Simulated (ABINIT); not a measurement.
# Electron bands of CsBr

CsBr in the cubic space group Fm3̄m; a = 7.322 Å. The plot shows bands taken from an LDA calculation by ABINIT (a plane-wave cutoff of 490 eV). Dots are the computed points. Zero is the top of the valence band.

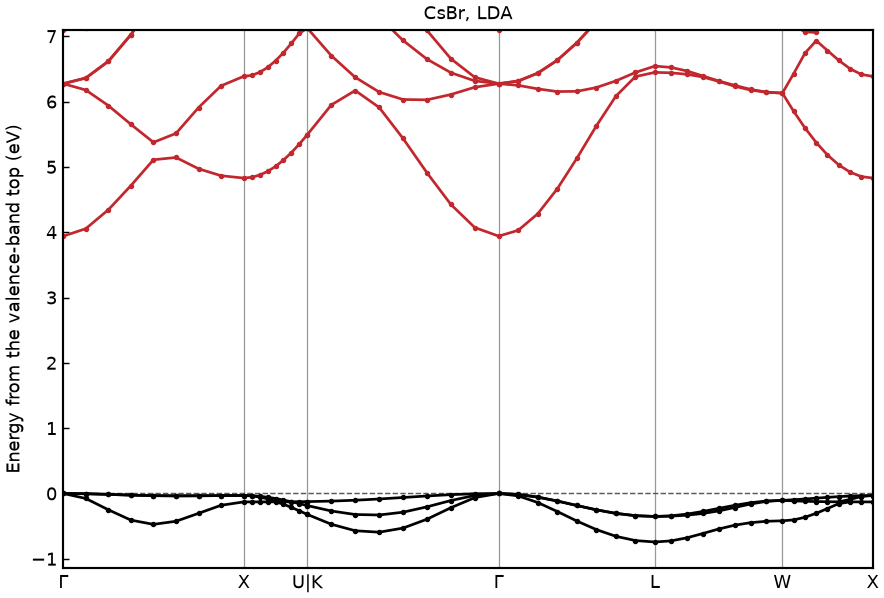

Both band edges lie at Γ on this path. The smallest gap on the path, 3.94 eV, is a vertical one to within 0.01 eV. The top valence bands (3 of them) reach down to −0.7 eV. LDA as a rule gives too small a gap, so the measured one is probably larger. The run leaves out spin–orbit coupling, which splits some of these bands by up to a few tenths of an eV. This is not the usual form of CsBr, which has the space group Pm3̄m.

| point | highest filled (eV) | lowest empty (eV) | difference (eV) |
| --- | --- | --- | --- |
| Γ | 0.00 | 3.94 | 3.94 |
| X | −0.03 | 4.83 | 4.86 |
| U | −0.12 | 5.49 | 5.62 |
| K | −0.12 | 5.49 | 5.62 |
| L | −0.35 | 6.45 | 6.80 |
| W | −0.11 | 6.13 | 6.24 |

Measured cost of this study's runs, whether or not they are used above (ABINIT, LDA, CsBr, 2 atoms, cutoff 18 Ha), all on 4 MPI ranks of Arm Neoverse V2, shared host:

| run | k-mesh | wall time |
| --- | --- | --- |
| SCF | 6×6×6 | 6.1 s |
| bands | – | 11 s |

Each time is that of one step. Some steps read the files of earlier runs, which need not all be listed here.
